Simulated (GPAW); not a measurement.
# GeBr₂: absorption of a single sheet

A sheet of GeBr₂, a = 4.146 Å in the plane. Its cell was built from a single layer of GeI₂, with all I replaced by Br. The run used RPBE in GPAW, in the random-phase approximation with local fields, on a mesh of 18 × 18 × 1 k-points, with Lorentzian lines of 0.20 eV full width, widened afterwards by a Gaussian of 0.29 eV to dampen the ripples of the k-mesh. The curve is for a free sheet in a vacuum, with light falling on it at a right angle.

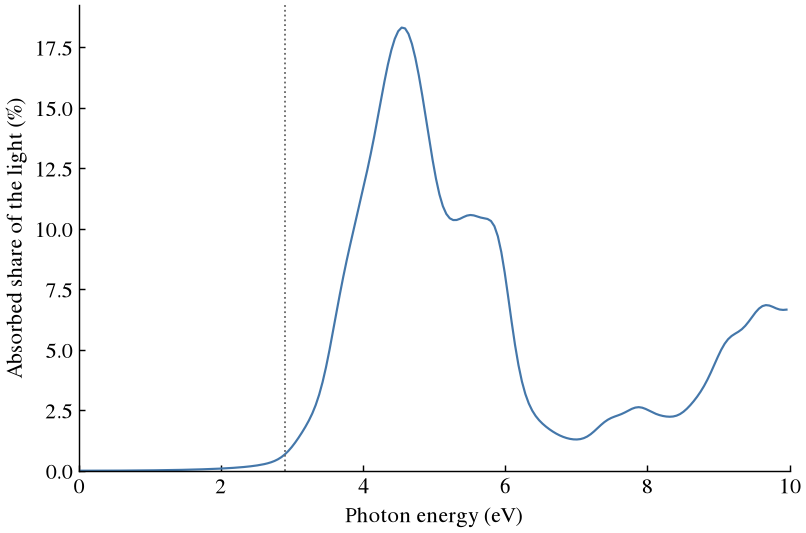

The dotted line marks the smallest vertical gap on the mesh, 2.91 eV. In the range drawn absorption is strongest at 4.5 eV, where the sheet takes up 18.3 % of the light. At 4 eV it absorbs 11.6 %.

Small bumps, above all near the onset, can be left over from the k-mesh. The attraction between electron and hole, which binds excitons especially strongly in sheets, is left out. The smallest gap of all, 2.43 eV on the mesh, is indirect; the weak absorption that sets in there needs phonons and is missing here. RPBE as a rule gives too small a gap, which the missing attraction, strong in sheets, offsets in part. Whether the sheet is stable in this form isn't tested.

Values given without a source come from calculations.

Measured cost of this study's runs, whether or not they are used above (GPAW, RPBE, GeBr2, 3 atoms, cutoff 500 eV), all on 1 thread of Arm Neoverse V1, shared host:

| run | k-mesh | local-field cutoff | wall time |
| --- | --- | --- | --- |
| SCF | 6×6×1 | – | 14 s |
| states at fixed density | 18×18×1 | – | 7.1 min |
| dielectric function | 18×18×1 | 50 eV | 62 s |

Each time is that of one step. Some steps read the files of earlier runs, which need not all be listed here.
